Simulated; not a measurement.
# LaFeSi: field-gradient calculation

The run: field-gradient calculation of LaFeSi (P4/nmm, 6 atoms in the cell). Method and program: DFT LDA, scalar-relativistic, plane waves, PAW, no spin polarisation.

The structure derives from a Materials Project entry. Figures and captions count atoms from 1; the log counts them from 0 in places.

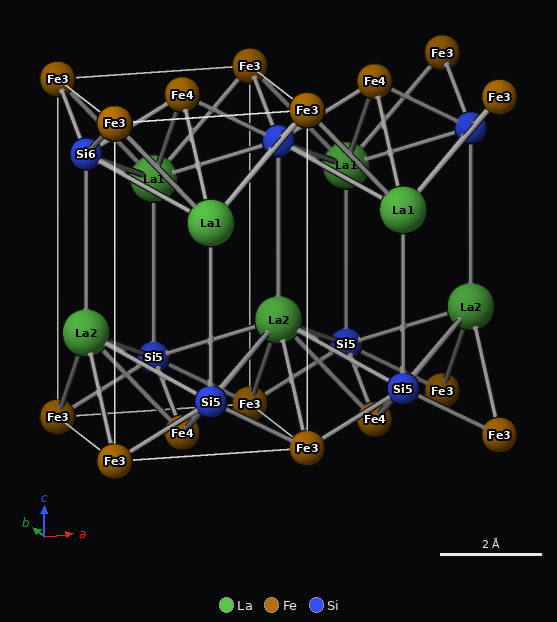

Figure 1. The input geometry (ball-and-stick view of the cell of the calculation, repeated 2 × 1 × 1, seen slightly off an axis; atoms are numbered from 1 in the order of the input).

**Results in brief**

| quantity | value |
| --- | --- |
| outcome | converged |
| space group (tolerance 0.01 Å) | P4/nmm (129) |
| electrons treated | 62 |
| free energy | −22213.4860 eV |
| Fermi energy | 13.312 eV |
| gap on the k-point mesh | none (metallic) |
| pressure | −0.01 GPa |
| field gradient V_zz (10²¹ V/m²) | La −2.18, La −2.18, Fe −1.33, Fe −1.33, Si 0.81, Si 0.81 |
| largest force (length of the vector) | 0.002 eV/Å |
| hardware | 4 threads of Intel Xeon @ 2.70GHz, 189 GiB of memory available, shared host |
| wall time | 7 s (CPU time 24 s) |
| peak memory | 0.7 GiB |

**Remarks**

The program warns: the field gradients leave out spin–orbit coupling. The run has no spin polarisation, so a magnetic state may lie lower.

**Input file**
```yaml
crystal:
  lattice:
    - [4.0109660953, 0.0, 0.0]
    - [0.0, 4.0109660953, 0.0]
    - [0.0, 0.0, 6.9433995172]
  atoms:
    - { symbol: La, position: [0.5, 0.0, 0.685667369] }
    - { symbol: La, position: [0.0, 0.5, 0.314332631] }
    - { symbol: Fe, position: [0.0, 0.0, 0.0] }
    - { symbol: Fe, position: [0.5, 0.5, 0.0] }
    - { symbol: Si, position: [0.5, 0.0, 0.1566519935] }
    - { symbol: Si, position: [0.0, 0.5, 0.8433480065] }
basis:
  ecutwfc: 420
  ecutrho_ratio: 4
kpoints:
  mp_grid: { grid: [10, 10, 6] }
hamiltonian:
  xc: lda
scf:
  occupations: { method: gaussian, width: 0.05 }
output:
  forces: true
  stress: true
  eigenvalues: true
  efg:
    contact_densities: true
    quadrupole_moments_barn: { Fe: 0.16, La: 0.206 }
```

Run as:
```bash
dft run input.yaml --threads 4 --pin off --max-ram 10240MiB --backend cpu --events-out ev --progress --plain --runs-dir out
```

**What the program printed**
```
La: output.efg is read without spin–orbit coupling, which moves field gradients at and beside such atoms by some per cent and up to a factor of two; PAW files take it under magnetization.noncollinear and magnetization.spin_orbit
Engine: dft, x86_64-unknown-linux-gnu
Pseudopotentials: kind: paw
Pseudopotential: La, paw, valence charge 11, recommended cutoff 420 eV (normal), La.paw
Pseudopotential: Fe, paw, valence charge 16, recommended cutoff 420 eV (normal), Fe.paw
Pseudopotential: Si, paw, valence charge 4, recommended cutoff 420 eV (normal), Si.paw
Functional definition: SPW92
  exchange = slater_x
  correlation = pw_c
Crystal: 6 atoms, lattice volume = 111.704 Å³
Basis set: ecut = 420 eV, 2159 PW (Γ)
Bands: 38, of which v1, the nominal top of the filled ones, is band 31 counted from 1 (30 counted from 0)
Symmetry: 16 space group operations
Space group: P4/nmm (ITA 129), of the structure as read, at distance tolerance 4.8e-5 Å
k-points: 84 of 600
Non-local potential: La, projectors of the file, l = 0: 3, l = 1: 2, l = 2: 2, l = 3: 3
Non-local potential: Fe, projectors of the file, l = 0: 3, l = 1: 2, l = 2: 3, l = 3: 1
Non-local potential: Si, projectors of the file, l = 0: 2, l = 1: 2, l = 2: 2
PAW form: soft (Blöchl's): semilocal exchange-correlation on the pseudo side does not see the compensation charge
PAW frozen core: La, regenerated for the run's functional, and the local potential with it (the file was generated under x = pbe(κ = 0.804, μ = 0.2195149727645171), c = pbe(β = 0.06672455060314922))
PAW frozen core: Fe, regenerated for the run's functional, and the local potential with it (the file was generated under x = pbe(κ = 0.804, μ = 0.2195149727645171), c = pbe(β = 0.06672455060314922))
PAW frozen core: Si, regenerated for the run's functional, and the local potential with it (the file was generated under x = pbe(κ = 0.804, μ = 0.2195149727645171), c = pbe(β = 0.06672455060314922))
PAW one-centre angular grid: La, 590 points (default); XC on 64 Gauss nodes
PAW one-centre angular grid: Fe, 590 points (default); XC on 64 Gauss nodes
PAW one-centre angular grid: Si, 110 points (default); XC on 64 Gauss nodes
Initial density: superposition of atomic densities (neutral atoms: chi_scale 0, normalization atom), corrected by the library's trained network
Initial wavefunctions: pseudopotential atomic-orbital guess
Functional: x = slater, c = lda
SCF iter   1: F=—  HF=-22213.497285 eV  |F-HF|=—  |Δ(HF+E_count)|=         —  Δρ=7.95e-3  dr2=7.88e-2  ethr=1.77e-3  ⟨swp⟩=7.1  Hψ=14547  notcnv=0
preconditioner: auto → Kerker (q_TF=auto, 2.473 Å⁻¹)  [metal: Δε(μ)=0.003 eV  Ē_g=7.786 eV  σ=0.050 eV  W_gap=0.03  n_scr=36 (ndim 8)  ℏωp=22.8 eV  f_vac=0.000  D(μ)=7.59/eV (n_scr^D=82)]
SCF iter   2: F=—  HF=-22213.489195 eV  |F-HF|=—  |Δ(HF+E_count)|=   8.09e-3  Δρ=3.68e-3  dr2=1.64e-2  ethr=1.27e-4  ⟨swp⟩=2.6  Hψ=6410  notcnv=0  defer=172
SCF iter   3: F=—  HF=-22213.486257 eV  |F-HF|=—  |Δ(HF+E_count)|=   2.94e-3  Δρ=1.22e-3  dr2=2.31e-3  ethr=2.65e-5  ⟨swp⟩=3.0  Hψ=5676  notcnv=0  defer=172
SCF iter   4: F=—  HF=-22213.486015 eV  |F-HF|=—  |Δ(HF+E_count)|=   2.42e-4  Δρ=2.78e-4  dr2=1.75e-4  ethr=3.72e-6  ⟨swp⟩=2.0  Hψ=3784  notcnv=0  defer=172
SCF iter   5: F=—  HF=-22213.485993 eV  |F-HF|=—  |Δ(HF+E_count)|=   2.23e-5  Δρ=1.05e-4  dr2=2.14e-5  ethr=2.83e-7  ⟨swp⟩=2.3  Hψ=4898  notcnv=0  defer=172
SCF iter   6: F=—  HF=-22213.485987 eV  |F-HF|=—  |Δ(HF+E_count)|=   5.74e-6  Δρ=3.31e-5  dr2=7.28e-7  ethr=3.45e-8  ⟨swp⟩=2.3  Hψ=4486  notcnv=0  defer=172
SCF iter   7: F=-22213.485987 eV  HF=-22213.485987 eV  |F-HF|=3.18e-8  |Δ(HF+E_count)|=   1.71e-7  Δρ=8.50e-6  dr2=7.12e-8  ethr=1.61e-10  ⟨swp⟩=14.9  Hψ=18055  notcnv=0
SCF 1 converged in 7 iterations: F = -22213.485987 eV  dr2 = 7.12e-8
  greatest PAW one-centre occupation: 1.001 electrons in one spin orbital (limit 2), on the Fe atom at site 3 (counted from 0), in its partial waves of l = 1
SCF converged after 7 iterations
Free energy (F): -22213.485987 eV
Harris-Foulkes:  -22213.485987 eV  (|F-HF|=3.18e-8)
Internal energy: -22213.476430 eV  (E = F + TS)
E sigma→0 (E₀):  -22213.481209 eV
Entropy (-TS):   -0.009556 eV (-1.593 meV/atom)
Fermi energy:    13.311670 eV
--- Per-component energies (eV) ---
  E_band       = -538.501627
  E_kinetic    = 1196.060502
  E_local      = -8479.215282  (includes V_loc(G=0)·N_el)
  E_nonlocal   = 690.625103
  E_hartree    = 3747.442712
  E_xc         = -630.771094
  E_vxc        = -705.470549  (∫ρ·V_xc dr)
  E_paw        = -14070.053614  (= ΣΔE_a)
  E_vpaw       = -735.389598  (= ΣTr[D̂ρ^β])
  E_aug_tail   = 0.001682  (compensation charges beyond the density's cutoff)
  E_ewald      = -4669.183605
  E_core_change = 1.617165  (= ΣΔE_core)
  E_smearing   = -0.009556  (= −TS)
  E_closure    = 0.000000  (closes the sum)
  Σ components = -22213.485987   (vs F -22213.485987, Δ=0.00e0)
--- Forces (eV/Å), atoms counted from 1 ---
  atom   1  La     0.00000000     0.00000000    -0.00155006
  atom   2  La     0.00000000     0.00000000     0.00155006
  atom   3  Fe     0.00000000     0.00000000     0.00000000
  atom   4  Fe     0.00000000     0.00000000     0.00000000
  atom   5  Si     0.00000000     0.00000000     0.00031715
  atom   6  Si     0.00000000     0.00000000    -0.00031715
  max |Σ_I F_I| component: 5.42e-20 eV/Å
--- Stress (GPa, compression-positive) ---
       -0.013904       0.000000       0.000000
        0.000000      -0.013904       0.000000
        0.000000       0.000000      -0.006040
  P = ⅓ Tr σ = -0.0113 GPa (-0.113 kbar)
--- PAW observables at the nuclei: V_zz in 10²¹ V/m², potentials from the cell's mean, atoms counted from 1 ---
  atom   1  La V_zz =    -2.177752   η = 0.0000   by run symmetry: allowed   C_q = -10.8475 MHz
            electrostatic potential = -9879.465431 V   contact ρ = 2238458.909600 e/Å³
  atom   2  La V_zz =    -2.177752   η = 0.0000   by run symmetry: allowed   C_q = -10.8475 MHz
            electrostatic potential = -9879.465431 V   contact ρ = 2238458.909600 e/Å³
  atom   3  Fe V_zz =    -1.328639   η = 0.0000   by run symmetry: allowed   C_q = -5.1402 MHz
            electrostatic potential = -3210.321504 V   contact ρ = 100003.797280 e/Å³
  atom   4  Fe V_zz =    -1.328639   η = 0.0000   by run symmetry: allowed   C_q = -5.1402 MHz
            electrostatic potential = -3210.321504 V   contact ρ = 100003.797280 e/Å³
  atom   5  Si V_zz =    +0.812474   η = 0.0000   by run symmetry: allowed
            electrostatic potential = -1368.148070 V   contact ρ = 12692.918760 e/Å³
  atom   6  Si V_zz =    +0.812474   η = 0.0000   by run symmetry: allowed
            electrostatic potential = -1368.148070 V   contact ρ = 12692.918760 e/Å³
--- Band table (eV; the first three rows and the last of 84) ---
  k-point 0: bands = ["-72.2761", "-72.2641", "-38.8823", "-38.8823", "-38.8151", "-38.8151", "-38.6130", "-38.5977", "-18.7429", "-18.6280", "-2.9374", "-2.4345", "-2.4345", "-2.3104", "-2.1826", "-2.1826", "4.0171", "5.8035", "9.3377", "10.4140", "10.6434", "10.6434", "10.7809", "11.1144", "11.4503", "11.4503", "12.9315", "12.9315", "13.1504", "13.3760", "13.4657", "13.8795", "13.9174", "14.0351", "15.2862", "15.2886", "15.2886", "15.5499"]
  k-point 1: bands = ["-72.2761", "-72.2641", "-38.8823", "-38.8823", "-38.8151", "-38.8151", "-38.6130", "-38.5977", "-18.7415", "-18.6295", "-2.9086", "-2.4347", "-2.4347", "-2.3514", "-2.1825", "-2.1825", "4.1000", "5.8000", "9.2482", "10.1986", "10.6394", "10.6394", "10.7814", "11.1768", "11.4433", "11.4433", "12.9744", "12.9744", "13.0173", "13.2147", "13.2609", "13.8795", "14.2099", "14.4090", "15.2929", "15.2929", "15.4996", "15.5485"]
  k-point 2: bands = ["-72.2761", "-72.2641", "-38.8823", "-38.8823", "-38.8151", "-38.8151", "-38.6130", "-38.5977", "-18.7384", "-18.6326", "-2.8344", "-2.4497", "-2.4350", "-2.4350", "-2.1821", "-2.1821", "4.2840", "5.7740", "9.1126", "9.7803", "10.6317", "10.6317", "10.7826", "11.3393", "11.4292", "11.4292", "12.5553", "13.0668", "13.0668", "13.1514", "13.1861", "13.8795", "14.6211", "14.8764", "15.2413", "15.2413", "15.5399", "15.6116"]
  k-point 83: bands = ["-72.2700", "-72.2700", "-38.8911", "-38.8911", "-38.8087", "-38.8087", "-38.6049", "-38.6049", "-18.6166", "-18.6166", "-2.9290", "-2.9290", "-2.5892", "-2.5892", "-2.4709", "-2.4709", "5.7948", "5.7948", "8.6961", "8.6961", "10.7535", "10.7535", "11.5023", "11.5023", "12.0787", "12.0787", "12.5073", "12.5073", "12.5297", "12.5297", "12.8963", "12.8963", "14.3099", "14.3099", "14.8620", "14.8620", "15.7474", "15.7474"]
```

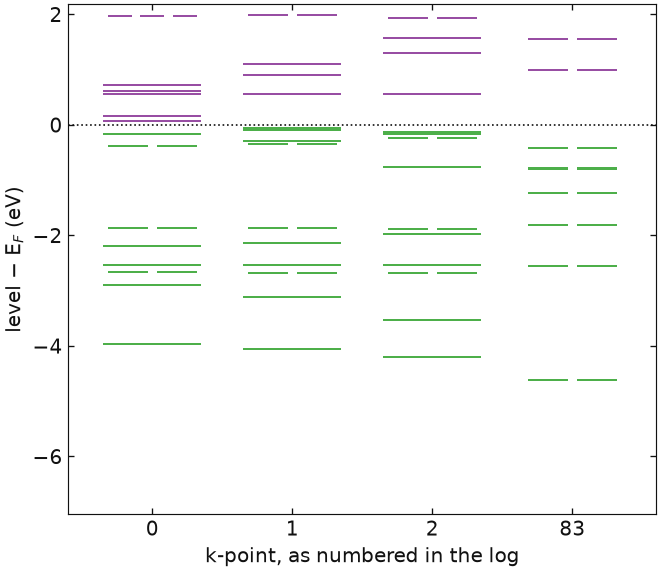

Figure 2. Kohn–Sham levels near the Fermi level (dotted) at the few k-points that the log prints; levels within 0.02 eV of each other stand side by side. The system is metallic on the full mesh.
